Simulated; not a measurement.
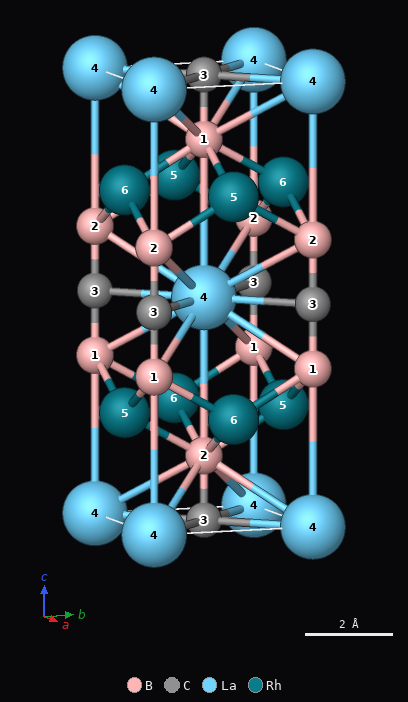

The structure (ball-and-stick view of the cell 2 times as large as that of the calculation, set on its symmetry axes, seen slightly off an axis; atoms are numbered from 1 in the order of the input).

LaRh2B2C: single-point calculation

System: LaRh2B2C (I4/mmm, 6 atoms in the cell).
Method: DFT PBE, scalar-relativistic, plane waves, PAW, no spin polarisation.

The structure derives from a Materials Project entry. It belongs to a series of runs on one base structure; here: bands on a fine mesh, Fermi surface. Figures and captions count atoms from 1; the log counts them from 0 in places.

**The input**
```yaml
crystal:
  lattice:
    - [-1.9522369069, 1.9522369069, 5.1798777529]
    - [1.9522369069, -1.9522369069, 5.1798777529]
    - [1.9522369069, 1.9522369069, -5.1798777529]
  atoms:
    - { symbol: B, position: [0.355029, 0.355029, 0.0] }
    - { symbol: B, position: [0.644971, 0.644971, 0.0] }
    - { symbol: C, position: [0.5, 0.5, 0.0] }
    - { symbol: La, position: [0.0, 0.0, 0.0] }
    - { symbol: Rh, position: [0.25, 0.75, 0.5] }
    - { symbol: Rh, position: [0.75, 0.25, 0.5] }
basis:
  ecutwfc: 420
  ecutrho_ratio: 4
kpoints:
  mp_grid: { grid: [10, 10, 10] }
hamiltonian:
  xc: pbe
scf:
  occupations: { method: gaussian, width: 0.05 }
output:
  forces: true
  stress: true
  eigenvalues: true
  eigenstates:
    nscf_kmesh: { grid: [16, 16, 16] }
    de_dk: true
    e_range: [-2.5, 2.5]
  write_density: true
  write_potential: true
  elf: true
  volumetric_format: npy
```

Run on 8 threads of Intel Xeon @ 2.50GHz (Skylake/Cascade Lake), 189 GiB of memory available, shared host.

Command:
```bash
dft run input.yaml --threads 8 --pin off --max-ram 15360MiB --backend cpu --events-out ev --progress --plain --runs-dir out
```

**The program's output**
```
Engine: dft, x86_64-unknown-linux-gnu
Pseudopotentials: kind: paw
Pseudopotential: B, paw, valence charge 3, recommended cutoff 420 eV (normal), B.paw
Pseudopotential: C, paw, valence charge 4, recommended cutoff 420 eV (normal), C.paw
Pseudopotential: La, paw, valence charge 11, recommended cutoff 420 eV (normal), La.paw
Pseudopotential: Rh, paw, valence charge 17, recommended cutoff 420 eV (normal), Rh.paw
Functional definition: PBE
  parameter kappa = 0.804
  parameter beta = 0.06672455060314922
  exchange = pbe_x(kappa = kappa, mu = beta*pi^2/3)
  correlation = pbe_c(beta = beta)
Crystal: 6 atoms, lattice volume = 78.967 Å³
Basis set: ecut = 420 eV, 1581 PW (Γ), exchange–correlation on 80×80×80 points (8 copies of the dense FFT grid, shifted against one another)
Bands: 34, of which v1, the nominal top of the filled ones, is band 28 counted from 1 (27 counted from 0)
Symmetry: 16 space group operations
Space group: I4/mmm (ITA 139), of the structure as read, at distance tolerance 4.3e-5 Å
k-points: 102 of 1000
Non-local potential: B, projectors of the file, l = 0: 2, l = 1: 2, l = 2: 1
Non-local potential: C, projectors of the file, l = 0: 2, l = 1: 2, l = 2: 1
Non-local potential: La, projectors of the file, l = 0: 3, l = 1: 2, l = 2: 2, l = 3: 3
Non-local potential: Rh, projectors of the file, l = 0: 3, l = 1: 2, l = 2: 2, l = 3: 1
PAW form: soft (Blöchl's): semilocal exchange-correlation on the pseudo side does not see the compensation charge
PAW one-centre angular grid: B, 110 points (default); XC on 64 Gauss nodes
PAW one-centre angular grid: C, 110 points (default); XC on 64 Gauss nodes
PAW one-centre angular grid: La, 590 points (default); XC on 64 Gauss nodes
PAW one-centre angular grid: Rh, 590 points (default); XC on 64 Gauss nodes
Initial density: superposition of atomic densities (neutral atoms: chi_scale 0, normalization atom), corrected by the library's trained network
Initial wavefunctions: pseudopotential atomic-orbital guess
Functional: x = pbe(κ = 0.804, μ = 0.2195149727645171), c = pbe(β = 0.06672455060314922)
SCF iter   1: F=—  HF=-19622.173670 eV  |F-HF|=—  |Δ(HF+E_count)|=         —  Δρ=5.25e-3  dr2=1.83e-2  ethr=1.77e-3  ⟨swp⟩=5.4  Hψ=13160  notcnv=0
preconditioner: auto → Kerker (q_TF=auto, 2.569 Å⁻¹)  [metal: Δε(μ)=0.010 eV  Ē_g=7.929 eV  σ=0.050 eV  W_gap=0.11  n_scr=24 (ndim 8)  ℏωp=25.4 eV  f_vac=0.000  D(μ)=2.67/eV (n_scr^D=24)]
SCF iter   2: F=—  HF=-19622.172335 eV  |F-HF|=—  |Δ(HF+E_count)|=   1.33e-3  Δρ=2.41e-3  dr2=2.42e-3  ethr=3.33e-5  ⟨swp⟩=2.2  Hψ=6895  notcnv=0  defer=7
SCF iter   3: F=—  HF=-19622.172688 eV  |F-HF|=—  |Δ(HF+E_count)|=   3.52e-4  Δρ=6.21e-4  dr2=1.77e-4  ethr=4.41e-6  ⟨swp⟩=2.3  Hψ=5046  notcnv=0  defer=7
SCF iter   4: F=—  HF=-19622.172728 eV  |F-HF|=—  |Δ(HF+E_count)|=   4.02e-5  Δρ=1.18e-4  dr2=9.08e-6  ethr=3.22e-7  ⟨swp⟩=2.4  Hψ=5619  notcnv=0  defer=7
SCF iter   5: F=—  HF=-19622.172715 eV  |F-HF|=—  |Δ(HF+E_count)|=   1.28e-5  Δρ=2.41e-5  dr2=4.73e-7  ethr=1.65e-8  ⟨swp⟩=2.5  Hψ=5835  notcnv=0  defer=7
SCF iter   6: F=—  HF=-19622.172717 eV  |F-HF|=—  |Δ(HF+E_count)|=   1.39e-6  Δρ=6.54e-6  dr2=5.96e-8  ethr=8.60e-10  ⟨swp⟩=2.0  Hψ=4849  notcnv=0  defer=7
SCF iter   7: F=—  HF=-19622.172717 eV  |F-HF|=—  |Δ(HF+E_count)|=   4.48e-9  Δρ=1.83e-6  dr2=4.65e-9  ethr=1.08e-10  ⟨swp⟩=2.5  Hψ=5786  notcnv=0  defer=7
SCF iter   8: F=—  HF=-19622.172717 eV  |F-HF|=—  |Δ(HF+E_count)|=  6.04e-10  Δρ=5.33e-7  dr2=2.91e-10  ethr=8.46e-12  ⟨swp⟩=2.4  Hψ=4734  notcnv=0  defer=7
SCF iter   9: F=—  HF=-19622.172717 eV  |F-HF|=—  |Δ(HF+E_count)|=  3.64e-12  Δρ=1.47e-7  dr2=1.64e-11  ethr=1.00e-12  ⟨swp⟩=2.3  Hψ=5356  notcnv=0  defer=7
SCF iter  10: F=-19622.172717 eV  HF=-19622.172717 eV  |F-HF|=7.28e-12  |Δ(HF+E_count)|=  7.28e-12  Δρ=4.48e-8  dr2=5.69e-13  ethr=1.00e-12  ⟨swp⟩=10.7  Hψ=17551  notcnv=0
SCF 1 converged in 10 iterations: F = -19622.172717 eV  dr2 = 5.69e-13
  greatest PAW one-centre occupation: 1.000 electrons in one spin orbital (limit 2), on the Rh atom at site 5 (counted from 0), in its partial waves of l = 0
```

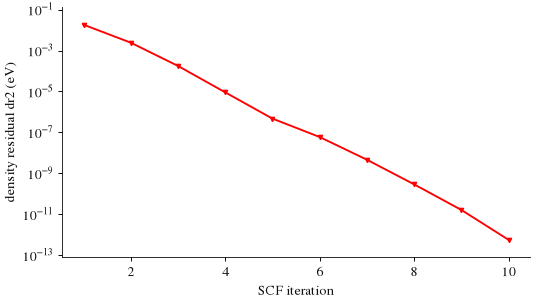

Convergence of the self-consistent field: density residual dr2 against the SCF iteration. The residual falls at every step.

```
NSCF: frozen V_eff on 349 k-points
SCF converged after 10 iterations
Free energy (F): -19622.172717 eV
Harris-Foulkes:  -19622.172717 eV  (|F-HF|=7.28e-12)
Internal energy: -19622.169421 eV  (E = F + TS)
E sigma→0 (E₀):  -19622.171069 eV
Entropy (-TS):   -0.003295 eV (-0.549 meV/atom)
Fermi energy:    15.154180 eV
--- Per-component energies (eV) ---
  E_band       = -299.197775
  E_kinetic    = 1526.538990
  E_local      = -5130.374433  (includes V_loc(G=0)·N_el)
  E_nonlocal   = 856.660493
  E_hartree    = 1955.091685
  E_xc         = -696.736541
  E_vxc        = -842.261884  (∫ρ·V_xc dr)
  E_paw        = -12847.905524  (= ΣΔE_a)
  E_vpaw       = -619.946059  (= ΣTr[D̂ρ^β])
  E_aug_tail   = 0.001730  (compensation charges beyond the density's cutoff)
  E_ewald      = -5285.445822
  E_smearing   = -0.003295  (= −TS)
  E_closure    = 0.000000  (closes the sum)
  Σ components = -19622.172717   (vs F -19622.172717, Δ=0.00e0)
--- Forces (eV/Å), atoms counted from 1 ---
  atom   1  B      0.00000000    -0.00000000    -0.10653364
  atom   2  B     -0.00000000     0.00000000     0.10653364
  atom   3  C      0.00000000     0.00000000     0.00000000
  atom   4  La    -0.00000000     0.00000000     0.00000000
  atom   5  Rh    -0.00000000     0.00000000     0.00000000
  atom   6  Rh     0.00000000     0.00000000    -0.00000000
  max |Σ_I F_I| component: 6.07e-18 eV/Å
--- Stress (GPa, compression-positive) ---
       -1.192451       0.000000       0.000000
        0.000000      -1.192451      -0.000000
        0.000000      -0.000000      -0.704209
  P = ⅓ Tr σ = -1.0297 GPa (-10.297 kbar)
--- Band table (eV; the first three rows and the last of 102) ---
  k-point 0: bands = ["-62.8275", "-62.7719", "-30.9203", "-30.9203", "-30.6442", "-30.6442", "-30.6387", "-30.5726", "-16.6140", "-0.5160", "-0.2390", "-0.2390", "2.8618", "7.1186", "7.7026", "10.0017", "10.9397", "10.9397", "11.1457", "13.1133", "13.3720", "13.3720", "13.9416", "14.5164", "14.5164", "15.1371", "15.1708", "15.1708", "15.2779", "16.4191", "17.7238", "18.2231", "18.2247", "18.2632"]
  k-point 1: bands = ["-62.8248", "-62.7745", "-30.9240", "-30.8917", "-30.6747", "-30.6415", "-30.6355", "-30.5757", "-16.6042", "-0.4990", "-0.4082", "-0.2934", "3.1473", "7.1222", "7.9084", "10.0857", "10.5946", "11.0616", "11.3741", "13.0322", "13.0675", "13.2568", "13.8911", "14.2143", "14.2287", "14.7638", "14.9630", "15.2195", "15.9132", "16.6208", "17.5986", "18.2401", "18.2463", "18.2680"]
  k-point 2: bands = ["-62.8178", "-62.7814", "-30.9337", "-30.8163", "-30.7542", "-30.6344", "-30.6271", "-30.5839", "-16.5789", "-0.6924", "-0.4564", "-0.4326", "3.6023", "7.1297", "8.4420", "10.1596", "10.4034", "11.3855", "11.7683", "12.1972", "12.7117", "12.9012", "13.6697", "14.0209", "14.1315", "14.3025", "14.5995", "15.3278", "16.8662", "16.9012", "16.9759", "18.2641", "18.2679", "18.2830"]
  k-point 101: bands = ["-62.8275", "-62.7719", "-30.9203", "-30.9203", "-30.6441", "-30.6441", "-30.6391", "-30.5725", "-16.6091", "-0.6411", "-0.2256", "-0.2256", "3.0211", "6.5776", "8.7945", "9.6151", "10.9498", "10.9498", "11.1568", "12.2274", "12.2274", "13.0459", "14.3431", "14.7598", "14.9136", "14.9136", "15.1373", "16.4191", "17.1812", "17.3475", "17.3475", "17.8165", "18.2794", "18.2807"]
--- Fermi surface from the table of eigenstates, both spin states counted (twice the sheets' area in a run without spin) ---
  How far the three rows differ hints at the mesh's error and does not bound it.
  reading                E - E_F (eV)   area (Å⁻²)  resistivity times mean free path along x, y, z (Ω·m²), under one mean free path over the surface
  by tetrahedra               -0.0081       20.643  1.3061e-15  1.3061e-15  2.0227e-15
  by the states' slopes        0.0036       21.323  1.2806e-15  1.2806e-15  1.8847e-15
  on every second point       -0.0305       21.161  1.3196e-15  1.3196e-15  1.7825e-15
```

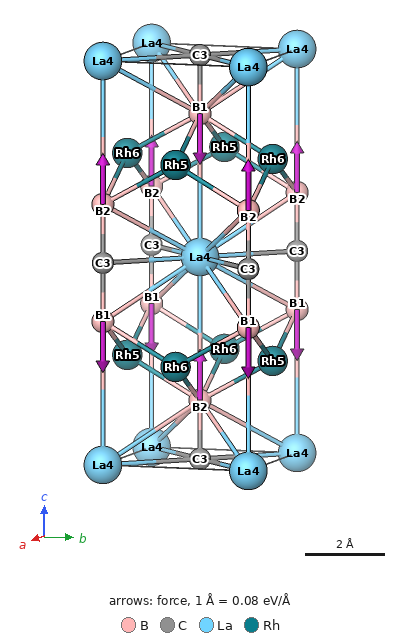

Forces on the atoms as pink arrows (ball-and-stick view of the cell 2 times as large as that of the calculation, set on its symmetry axes, seen slightly off an axis; atoms are numbered from 1 in the order of the input). The largest act on B1, B2 (0.11 eV/Å). The geometry is not a stationary point of this energy.

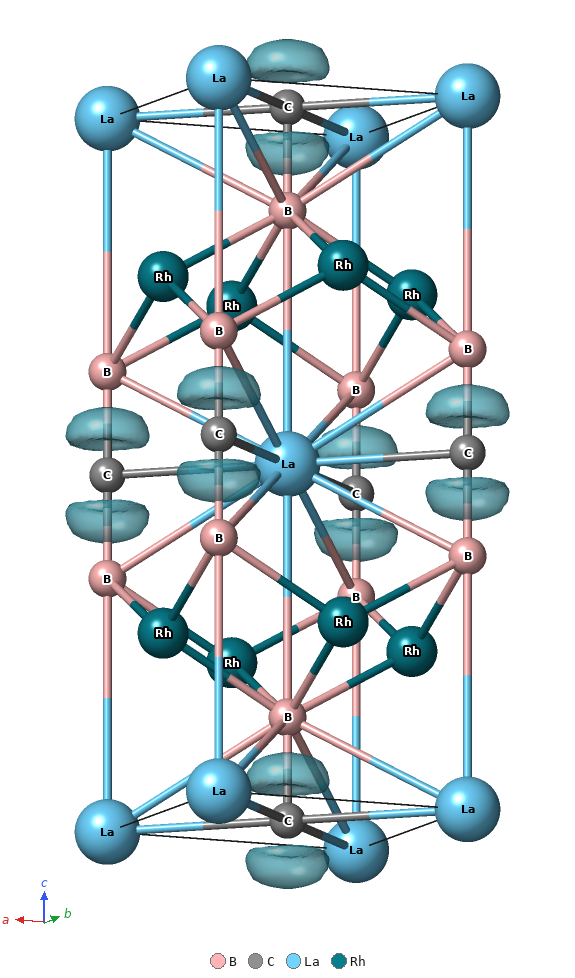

Isosurface of the electron localisation function at 0.8 (cyan), seen at an oblique angle. Only the valence region is drawn (cores and ρ < 0.01 e/Å³ removed). Sticks mark near contacts. The outline is the cell set on symmetry axes. The ELF exceeds this value in four regions between bonded B–C atoms (shared pairs), counted in one cell of 12 atoms. Profiles from the grid: B–C (1.50 Å): the ELF peaks at about 0.90 between the atoms, which marks a shared electron pair. B–Rh (2.23 Å): the ELF is about 0.35 at the midpoint. In a PAW calculation such maps are meaningful between the atoms, not at the nuclei.

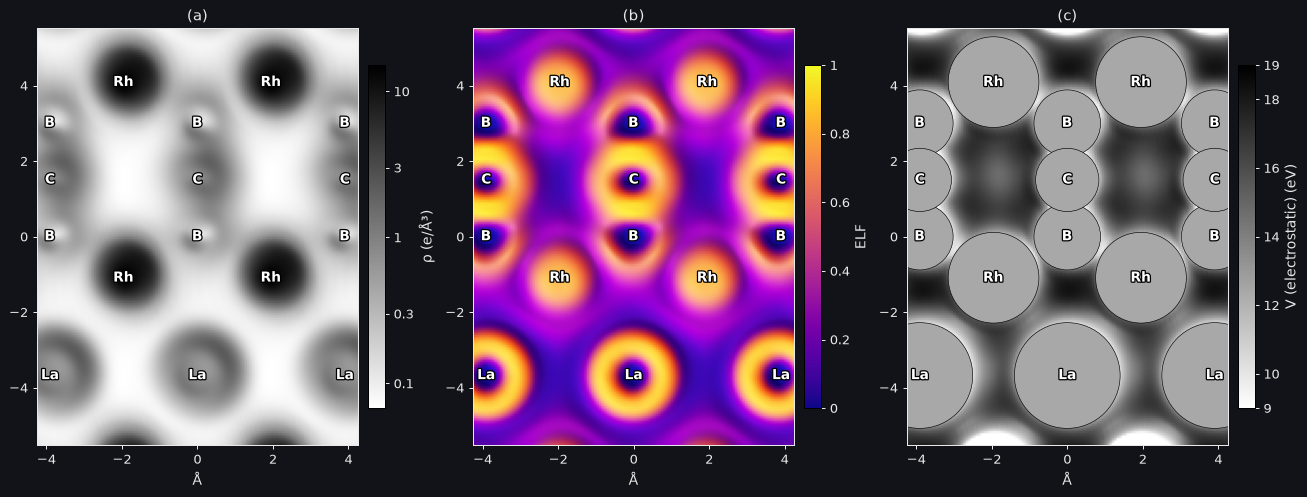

(a) valence pseudo-density; (b) ELF; (c) electrostatic potential (local pseudopotential plus Hartree) felt by an electron on the (100) plane of the conventional cell. Grey discs, where drawn, cover atomic cores. B–Rh (2.23 Å): the density is about 0.62 e/Å³ at the midpoint, with its minimum of 0.53 e/Å³ about 0.9 Å from B; the ELF is about 0.35 at the midpoint. Away from the nuclei the density in this plane falls to 0.07 e/Å³ at its lowest. The strong features right at La and Rh lie inside the PAW spheres (semicore, d or f shells) and say nothing about bonding. Outside the cores the potential energy rises away from the atoms and is highest about 1.5 Å from the nearest atoms; outside the discs it spans about 9 eV, and its zero is arbitrary.

**Results in brief**

| quantity | value |
| --- | --- |
| outcome | converged |
| space group (tolerance 0.01 Å) | I4/mmm (139) |
| electrons treated | 55 |
| free energy | −19622.1727 eV |
| Fermi energy | 15.154 eV |
| gap on the k-point mesh | none (metallic) |
| pressure | −1.03 GPa |
| largest force (length of the vector) | 0.107 eV/Å |
| wall time | 18 s (CPU time 2 min) |
| peak memory | 0.9 GiB |
